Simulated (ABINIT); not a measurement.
# Beyond one shot: MgTe (F-43m)

How far does self-consistency move the gap of MgTe (F-43m)?

Main program and level: ABINIT 10.8.3; LDA and many-body steps on it, plane waves.

### Step 1. Starting point

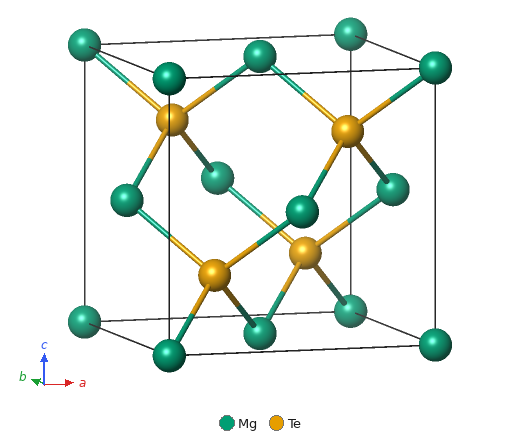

Start, viewed slightly off an axis; magnesium teal, tellurium orange. This picture shows the conventional cell, with its axes. Bonds to atoms that aren't drawn are left out. Some periodic images of atoms are drawn too.

The cell and positions are those that the Materials Project relaxed with its own functionals (PBE, PBE+U or r2SCAN), kept fixed. Spin-orbit coupling is left out unless a step names it.

### Step 2. Empty states on the mesh, 4×4×4 mesh, 67 bands

This step: ABINIT 10.8.3; DFT, LDA, plane waves, norm-conserving pseudopotentials.

The sums over transitions need many empty states on a uniform mesh; this step solves for them.

run.abi reads:

```
acell 3*1.0 Angstrom
rprim 
  0.000000000000 3.231998823900 3.231998823900
  3.231998823900 0.000000000000 3.231998823900
  3.231998823900 3.231998823900 0.000000000000
ntypat 2
znucl 12 52
natom 2
typat 1 2
xred 
  0.000000000000 0.000000000000 0.000000000000
  0.750000000000 0.750000000000 0.750000000000
pp_dirpath "pseudos"
pseudos "Mg.upf, Te.upf"
ecut 39
ngkpt 4 4 4
nshiftk 1
shiftk 0 0 0
kptopt 1
chksymbreak 0
iscf -2
irdden 1
istwfk *1
nband 67
nbdbuf 6
tolwfr 1e-09
nstep 60
prtvol 0
indata_prefix "in"
outdata_prefix "out"
tmpdata_prefix "tmp"
```

On the command line:

```
$ OMP_NUM_THREADS=1 mpirun -n 8 abinit run.abi > log
```

Numbers of over 12 decimals in the logs are rounded to 6 here.

The log of the run:

```text
.Version 10.8.3 of ABINIT. v10.8.2 released Aug 2026.

 Symmetries : space group F-4 3 m (#216); Bravais cF (face-center cubic)
[... echo of the input left out ...]
== DATASET  1 ==================================================================
-   mpi_nproc: 8, omp_nthreads: 1 (-1 if OMP is not activated)

--- !DatasetInfo
iteration_state: {dtset: 1, }
dimensions: {natom: 2, nkpt: 8, mband: 67, nsppol: 1, nspinor: 1, nspden: 1, mpw: 5346, }
cutoff_energies: {ecut:  39.0, pawecutdg:  -1.0, }
[...]
1.26893    1.30038    1.30038    1.30038    1.31239    1.31239    1.31421    1.31421
   1.31421    1.35296    1.35296    1.35296    1.36644    1.36644    1.36644    1.45150
   1.50805    1.50813    1.51087
 prteigrs : prtvol=0 or 1, do not print more k-points.

== END DATASET(S) ==============================================================
================================================================================

 -outvars: echo values of variables after computation  --------
            nband          67
             nkpt           8
          spgroup         216
 [... the other variables as echoed above ...]

 Calculation completed.
```

Wall time 9.5 s (8 MPI ranks of Arm Neoverse V1, shared host); peak memory 0.59 GiB.

Numbers from this step:

| Property | Result |
| --- | --- |
| gap | 2.179 eV |
| k of the valence top | 0, 0, 0 |
| k of the conduction bottom | 0, 0, 0 |
| least direct gap | 2.179 eV |
| k points computed | 8 |
| lowest point of the top converged band, above the valence top | 34.69 eV |

On this mesh the gap is 2.179 eV.

The density comes from a self-consistent run that is not shown.

### Step 3. Screening, 4×4×4 mesh, 61 bands, screening to 106.1 eV

The RPA dielectric matrix is built and inverted for each q.

This step: RPA screening on LDA, plane waves, norm-conserving pseudopotentials.

Edit run.abi of step 2 so:

```diff
@@ -20,10 +20,11 @@
 chksymbreak 0
-iscf -2
-irdden 1
 istwfk *1
-nband 67
-nbdbuf 6
-tolwfr 1e-09
-nstep 60
-prtvol 0
+occopt 1
+irdwfk 1
+optdriver 3
+nband 61
+ecuteps 3.9
+inclvkb 2
+awtr 1
+symchi 1
 indata_prefix "in"
```

The log of the run:

```text
.Version 10.8.3 of ABINIT. v10.8.2 released Aug 2026.

 Symmetries : space group F-4 3 m (#216); Bravais cF (face-center cubic)
[... echo of the input left out ...]
== DATASET  1 ==================================================================
-   mpi_nproc: 8, omp_nthreads: 1 (-1 if OMP is not activated)

--- !DatasetInfo
iteration_state: {dtset: 1, }
dimensions: {natom: 2, nkpt: 8, mband: 61, nsppol: 1, nspinor: 1, nspden: 1, mpw: 5346, }
cutoff_energies: {ecut:  39.0, pawecutdg:  -1.0, }
electrons: {nelect:   3.40000000E+01, charge:   0.00000000E+00, occopt:   1.00000000E+00, tsmear:   1.00000000E-02, }

 SCREENING: Calculation of the susceptibility and dielectric matrices

 Based on a program developped by R.W. Godby, V. Olevano, G. Onida, and L. Reining.
 Incorporated in ABINIT by V. Olevano, G.-M. Rignanese, and M. Torrent.
.Using double precision arithmetic ; gwpc =  8

[... cell and pseudopotentials left out ...]
--------------------------------------------------------------------------------

 ==== K-mesh for the wavefunctions ====
 Number of points in the irreducible wedge :     8
[... list of points left out ...]
 Together with 24 symmetry operations and time-reversal symmetry
 yields    64 points in the full Brillouin Zone.

 ==== Q-mesh for the screening function ====
 Number of points in the irreducible wedge :     8
[... list of points left out ...]
 Together with 24 symmetry operations and time-reversal symmetry
 yields    64 points in the full Brillouin Zone.

 setmesh: FFT mesh size selected  =    32x   32x   32
          total number of points  =        32768

 vcoul_init : cutoff-mode = AUXILIARY_FUNCTION
 q-points for optical limit:   1
     1)      0.000010    0.000020    0.000030

- screening: taking advantage of time-reversal symmetry
- Maximum band index for partially occupied states nbvw = 17
- Remaining bands to be divided among processors   nbcw = 44
- Number of bands treated by each node ~5

 Number of electrons calculated from density =   34.0000; Expected =   34.0000
 average of density, n =  0.074617
 r_s =    1.4735
 omega_plasma =   26.3497 [eV]

 calculating chi0 at frequencies [eV] :
  1    0.000000E+00    0.000000E+00
  2    0.000000E+00    2.634966E+01

--------------------------------------------------------------------------------
  q-point number  1        q = ( 0.000000, 0.000000, 0.000000) [r.l.u.]
--------------------------------------------------------------------------------
[... chi0 elements left out ...]
 For q-point:  0.000010 0.000020 0.000030
  dielectric constant =   6.5791
  dielectric constant without local fields =   7.7351

  Average fulfillment of the sum rule on Im[epsilon] for q-point    1 :     32.40  [%]
[... wings left out ...]
  q-point number  2        q = ( 0.250000, 0.000000, 0.000000) [r.l.u.]
--------------------------------------------------------------------------------
[... chi0 elements left out ...]
  Average fulfillment of the sum rule on Im[epsilon] for q-point    2 :     41.00  [%]

 [... 6 further q-points ...]
```

Elapsed: 12 s, on 8 MPI ranks; peak memory 1.6 GiB; 93 s of CPU time.

Numbers from this step:

```
ε∞ with local fields, on this mesh, along the program's q direction : 6.579
the same without local fields                                       : 7.735
plasma frequency                                                    : 26.35 eV
plane waves in the screening matrix                                 : 169
```

Local fields lower ε∞ by 15 %.

### Step 4. G0W0

The self-energy is evaluated for the states that the input lists, and the levels follow from it, in one-shot runs by the linearised quasiparticle equation.

This step: G0W0 on LDA, plane waves, norm-conserving pseudopotentials.

Edit run.abi of step 3 so:

```diff
@@ -23,8 +23,15 @@
 irdwfk 1
-optdriver 3
+optdriver 4
 nband 61
+gwcalctyp 0
+ecutsigx 39
+symsigma 1
+nkptgw 1
+kptgw 
+  0.0000000000 0.0000000000 0.0000000000
+bdgw 
+  15 21
 ecuteps 3.9
-inclvkb 2
-awtr 1
-symchi 1
+irdscr 1
+ppmodel 1
 indata_prefix "in"
```

The log of the run:

```text
.Version 10.8.3 of ABINIT. v10.8.2 released Aug 2026.

 Symmetries : space group F-4 3 m (#216); Bravais cF (face-center cubic)
[... echo of the input left out ...]
== DATASET  1 ==================================================================
-   mpi_nproc: 8, omp_nthreads: 1 (-1 if OMP is not activated)

--- !DatasetInfo
iteration_state: {dtset: 1, }
dimensions: {natom: 2, nkpt: 8, mband: 61, nsppol: 1, nspinor: 1, nspden: 1, mpw: 5346, }
cutoff_energies: {ecut:  39.0, pawecutdg:  -1.0, }
electrons: {nelect:   3.40000000E+01, charge:   0.00000000E+00, occopt:   1.00000000E+00, tsmear:   1.00000000E-02, }

 SIGMA: Calculation of the GW corrections

 Based on a program developped by R.W. Godby, V. Olevano, G. Onida, and L. Reining.
 Incorporated in ABINIT by V. Olevano, G.-M. Rignanese, and M. Torrent.
.Using double precision arithmetic ; gwpc =  8

[... cell and pseudopotentials left out ...]
--------------------------------------------------------------------------------

 ==== K-mesh for the wavefunctions ====
 Number of points in the irreducible wedge :     8
[... list of points left out ...]
 Together with 24 symmetry operations and time-reversal symmetry
 yields    64 points in the full Brillouin Zone.

 ==== Q-mesh for screening function ====
 Number of points in the irreducible wedge :     8
[... list of points left out ...]
 Together with 24 symmetry operations and time-reversal symmetry
 yields    64 points in the full Brillouin Zone.

 vcoul_init : cutoff-mode = AUXILIARY_FUNCTION
 q-points for optical limit:   1
     1)      0.000010    0.000020    0.000030
 setmesh: FFT mesh size selected  =    50x   50x   50
          total number of points  =       125000

 Number of electrons calculated from density =   34.0000; Expected =   34.0000
 average of density, n =  0.074617
 r_s =    1.4735
 omega_plasma =   26.3497 [eV]

 === KS Band Gaps ===
  >>>> For spin  1
   Minimum direct gap =   2.1792 [eV], located at k-point      :   0.0000  0.0000  0.0000
   Fundamental gap    =   2.1792 [eV], Top of valence bands at :   0.0000  0.0000  0.0000
                                       Bottom of conduction at :   0.0000  0.0000  0.0000
 SIGMA fundamental parameters:
 PLASMON POLE MODEL  1
 number of plane-waves for SigmaX                 5209
 number of plane-waves for SigmaC and W            169
 number of plane-waves for wavefunctions          5209
 number of bands                                    61
 number of independent spin polarizations            1
 number of spinorial components                      1
 number of k-points in IBZ                           8
 number of q-points in IBZ                           8
 number of symmetry operations                      24
 number of k-points in BZ                           64
 number of q-points in BZ                           64
 number of frequencies for dSigma/dE                 9
 frequency step for dSigma/dE [eV]                0.25
 number of omega for Sigma on real axis              0
 max omega for Sigma on real axis  [eV]           0.00
 zcut for avoiding poles [eV]                     0.10

 EPSILON^-1 parameters (SCR file):
 dimension of the eps^-1 matrix on file            169
 dimension of the eps^-1 matrix used               169
 number of plane-waves for wavefunctions          5209
 number of bands                                    61
 number of q-points in IBZ                           8
 number of frequencies                               2
 number of real frequencies                          1
 number of imag frequencies                          1

 matrix elements of self-energy operator (all in [eV])

 Perturbative Calculation

--- !SelfEnergy_ee
iteration_state: {dtset: 1, }
kpoint     : [   0.000,    0.000,    0.000, ]
spin       : 1
KS_gap     :    2.179
QP_gap     :    3.404
Delta_QP_KS:    1.225
data: !SigmaeeData |
     Band     E0 <VxcDFT>   SigX SigC(E0)      Z dSigC/dE  Sig(E)    E-E0       E
       15   2.493 -12.856 -14.868   1.632   0.789  -0.267 -13.156  -0.300   2.192
       16   2.493 -12.856 -14.868   1.632   0.789  -0.267 -13.156  -0.300   2.192
       17   2.493 -12.856 -14.868   1.632   0.789  -0.267 -13.156  -0.300   2.192
       18   4.672 -10.278  -6.103  -3.035   0.811  -0.233  -9.353   0.925   5.596
       19   7.903  -9.368  -4.708  -3.608   0.797  -0.255  -8.530   0.839   8.742
       20   7.903  -9.368  -4.708  -3.608   0.797  -0.255  -8.530   0.839   8.742
       21   7.903  -9.368  -4.708  -3.608   0.797  -0.255  -8.530   0.839   8.742

== END DATASET(S) ==============================================================
================================================================================

 -outvars: echo values of variables after computation  --------
           etotal      0.0000000000E+00
            nband          61
             nkpt           8
          spgroup         216
 [... the other variables as echoed above ...]

 Calculation completed.
```

Elapsed: 3.6 s, on 8 MPI ranks; peak memory 1.1 GiB; 28 s of CPU time.

This step gave:

```yaml
g0w0_gap_on_the_points_computed: 3.404 eV
starting_gap_on_the_mesh: 2.179 eV
k_of_the_valence_top: 0, 0, 0
k_of_the_conduction_bottom: 0, 0, 0
z_at_the_valence_top: 0.789
z_at_the_conduction_bottom: 0.811
least_direct_g0w0_gap_on_the_computed_points: 3.404 eV
```

The gap on the mesh goes from 2.18 eV to 3.40 eV, a correction of +1.22 eV.

### Step 5. evGW0, cycle 1

This step: evGW0 on LDA, plane waves, norm-conserving pseudopotentials.

Edit run.abi of step 4 so:

```diff
@@ -25,10 +25,24 @@
 nband 61
-gwcalctyp 0
+gwcalctyp 10
 ecutsigx 39
 symsigma 1
-nkptgw 1
+nkptgw 8
 kptgw 
   0.0000000000 0.0000000000 0.0000000000
+  0.2500000000 0.0000000000 0.0000000000
+  0.5000000000 0.0000000000 0.0000000000
+  0.2500000000 0.2500000000 0.0000000000
+  0.5000000000 0.2500000000 0.0000000000
+  -0.2500000000 0.2500000000 0.0000000000
+  0.5000000000 0.5000000000 0.0000000000
+  -0.2500000000 0.5000000000 0.2500000000
 bdgw 
-  15 21
+  15 24
+  15 24
+  15 24
+  15 24
+  15 24
+  15 24
+  15 24
+  15 24
 ecuteps 3.9
```

The log of the run:

```text
.Version 10.8.3 of ABINIT. v10.8.2 released Aug 2026.

 Symmetries : space group F-4 3 m (#216); Bravais cF (face-center cubic)
[... echo of the input left out ...]
== DATASET  1 ==================================================================
-   mpi_nproc: 8, omp_nthreads: 1 (-1 if OMP is not activated)

--- !DatasetInfo
iteration_state: {dtset: 1, }
dimensions: {natom: 2, nkpt: 8, mband: 61, nsppol: 1, nspinor: 1, nspden: 1, mpw: 5346, }
cutoff_energies: {ecut:  39.0, pawecutdg:  -1.0, }
electrons: {nelect:   3.40000000E+01, charge:   0.00000000E+00, occopt:   1.00000000E+00, tsmear:   1.00000000E-02, }

 SIGMA: Calculation of the GW corrections

 Based on a program developped by R.W. Godby, V. Olevano, G. Onida, and L. Reining.
 Incorporated in ABINIT by V. Olevano, G.-M. Rignanese, and M. Torrent.
.Using double precision arithmetic ; gwpc =  8

[... cell and pseudopotentials left out ...]
--------------------------------------------------------------------------------

 ==== K-mesh for the wavefunctions ====
 Number of points in the irreducible wedge :     8
[... list of points left out ...]
 Together with 24 symmetry operations and time-reversal symmetry
 yields    64 points in the full Brillouin Zone.

 ==== Q-mesh for screening function ====
 Number of points in the irreducible wedge :     8
[... list of points left out ...]
 Together with 24 symmetry operations and time-reversal symmetry
 yields    64 points in the full Brillouin Zone.

 vcoul_init : cutoff-mode = AUXILIARY_FUNCTION
 q-points for optical limit:   1
     1)      0.000010    0.000020    0.000030
 setmesh: FFT mesh size selected  =    50x   50x   50
          total number of points  =       125000

 Number of electrons calculated from density =   34.0000; Expected =   34.0000
[...]
spin       : 1
KS_gap     :    3.908
QP_gap     :    4.893
Delta_QP_KS:    0.985
data: !SigmaeeData |
     Band     E_DFT   <VxcDFT>   E(N-1)  <Hhartree>   SigX  SigC[E(N-1)]    Z     dSigC/dE  Sig[E(N)]  DeltaE  E(N)_pert E(N)_diago
[...]
--- !SelfEnergy_ee
iteration_state: {dtset: 1, }
kpoint     : [  -0.250,    0.500,    0.250, ]
spin       : 1
KS_gap     :    5.937
QP_gap     :    7.046
Delta_QP_KS:    1.109
data: !SigmaeeData |
     Band     E_DFT   <VxcDFT>   E(N-1)  <Hhartree>   SigX  SigC[E(N-1)]    Z     dSigC/dE  Sig[E(N)]  DeltaE  E(N)_pert E(N)_diago
[...]
23    13.462    -9.098    13.462    22.560    -3.433    -4.604     0.757    -0.320    -8.294     0.804    14.266    14.524
       24    13.804   -11.215    13.804    25.020    -5.208    -4.496     0.756    -0.322   -10.072     1.143    14.947    15.315

 New Fermi energy :        1.455976E-01 Ha ,    3.961913E+00 eV

 === QP Band Gaps ===
  >>>> For spin  1
   Minimum direct gap =   3.6996 [eV], located at k-point      :   0.0000  0.0000  0.0000
   Fundamental gap    =   3.6996 [eV], Top of valence bands at :   0.0000  0.0000  0.0000
                                       Bottom of conduction at :   0.0000  0.0000  0.0000

 writing QP data on file : out_QPS

 Convergence of QP corrections
 >>>>> For spin  1 <<<<<
.  kptgw no:  1; Maximum DeltaE = (   0.000   0.000) for band index:  4
.  kptgw no:  2; Maximum DeltaE = (  -0.300   0.000) for band index:  7
.  kptgw no:  3; Maximum DeltaE = (   0.893  -0.000) for band index:  8
[...]
.  kptgw no:  7; Maximum DeltaE = (   0.830  -0.000) for band index:  8
.  kptgw no:  8; Maximum DeltaE = (   0.967   0.001) for band index: 10

== END DATASET(S) ==============================================================
================================================================================

 -outvars: echo values of variables after computation  --------
           etotal      0.0000000000E+00
            nband          61
             nkpt           8
          spgroup         216
 [... the other variables as echoed above ...]

 Calculation completed.
```

Run time: 31 s. Hardware: 8 MPI ranks; peak memory 2.7 GiB.

This step gave:

```
quasiparticle gap on the mesh                         : 3.7 eV
gap of the density functional on the mesh             : 2.179 eV
k of the valence top                                  : 0, 0, 0
k of the conduction bottom                            : 0, 0, 0
Z at the valence top                                  : 0.789
Z at the conduction bottom                            : 0.811
least direct quasiparticle gap on the computed points : 3.7 eV
```

Against G0W0 in ABINIT (4×4×4 mesh, 61 bands, screening to 106.1 eV, Godby-Needs plasmon pole), the gap moves by +0.296 eV. This first cycle still uses the starting levels; it takes the full correction, at all points of the mesh, and its linearised value is 3.404 eV.

### Step 6. evGW0, cycle 2

The corrected levels of the last cycle go back in.

Edit run.abi of step 5 so:

```diff
@@ -50,2 +50,3 @@
 ppmodel 1
+irdqps 1
 indata_prefix "in"
```

The log of the run:

```text
.Version 10.8.3 of ABINIT. v10.8.2 released Aug 2026.

 Symmetries : space group F-4 3 m (#216); Bravais cF (face-center cubic)
[... echo of the input left out ...]
== DATASET  1 ==================================================================
-   mpi_nproc: 8, omp_nthreads: 1 (-1 if OMP is not activated)

--- !DatasetInfo
iteration_state: {dtset: 1, }
dimensions: {natom: 2, nkpt: 8, mband: 61, nsppol: 1, nspinor: 1, nspden: 1, mpw: 5346, }
cutoff_energies: {ecut:  39.0, pawecutdg:  -1.0, }
[...]
.  kptgw no:  3; Maximum DeltaE = (  -0.071  -0.000) for band index:  8
[...]
.  kptgw no:  7; Maximum DeltaE = (  -0.054  -0.000) for band index:  9
.  kptgw no:  8; Maximum DeltaE = (  -0.093  -0.000) for band index: 10

== END DATASET(S) ==============================================================
================================================================================

 -outvars: echo values of variables after computation  --------
           etotal      0.0000000000E+00
            nband          61
             nkpt           8
          spgroup         216
 [... the other variables as echoed above ...]

 Calculation completed.
```

Elapsed: 31 s, on 8 MPI ranks; peak memory 2.7 GiB; 4.1 min of CPU time.

Numbers from this step:

```yaml
quasiparticle_gap_on_the_mesh: 3.568 eV
gap_of_the_density_functional_on_the_mesh: 2.179 eV
k_of_the_valence_top: 0, 0, 0
k_of_the_conduction_bottom: 0, 0, 0
least_direct_quasiparticle_gap_on_the_computed_points: 3.568 eV
```

Against the cycle before, the gap moves by −0.132 eV.

(Continued in part 2 of 3.)

[Paths, hosts, dates, memory and timing lines, banners, echoed tables and standing remarks are left out of the program output.]

[Logs are printed without paths, hosts, clocks, repeated set-up lines and the standing remarks that a program may print on its own settings, such as how far it seeks lower states.]

[Runs of the session that timed out or met a known fault of the program may be left out.]

[Hosts, paths, dates, database ids (printed as entryN), source tags and the programs' standing remarks are cut or masked in the printed files.]

[G0W0 gaps are taken among the corrected bands and points alone; a level outside them can change the order at an edge.]

[Where the unnamed code stands beside ABINIT at settings called matched, ABINIT's density can come from a denser mesh and the files from another edition; pairs whose starting gaps differed by over 0.03 eV were left out, so agreement reads better than it is.]
